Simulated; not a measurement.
# Vibrational modes of GaS

GaS (space group R3̄m, No. 166); a = 3.579 Å and c = 23.857 Å. The arrows show how the atoms move in three of the vibrations at the zone centre; half a period later all arrows turn round. Modes computed with PBEsol by linear response (a plane-wave cutoff of 420 eV and 9 × 9 × 9 k-points), at the computed lattice constants.

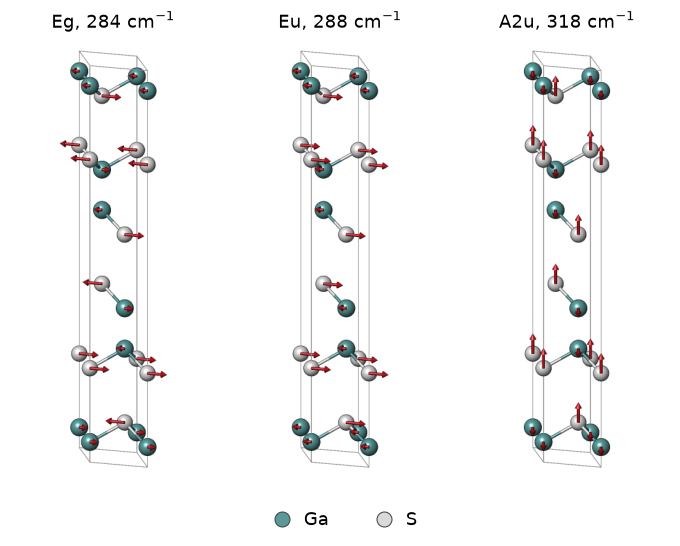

The Eg mode at 284 cm⁻¹ is twofold, so the motion can also point elsewhere; in it S has 71 % of the kinetic energy. It absorbs no infrared light. The Eu mode at 288 cm⁻¹ is twofold, so the motion can also point elsewhere; in it S has 68 % of the kinetic energy. The A2u mode at 318 cm⁻¹: S has 68 % of the kinetic energy. It absorbs infrared light. The electric field that a polar vibration sets up near the zone centre splits off a longitudinal mode at a higher frequency, which isn't drawn here.

The structure is taken as given: this run doesn't tell whether it is the form that the compound takes at room conditions.

Measured cost: 11 min on 2 threads of Arm Neoverse V2, shared host (DFPT phonons, PBEsol, GaS, 4 atoms, k-mesh 9×9×9, cutoff 420 eV).
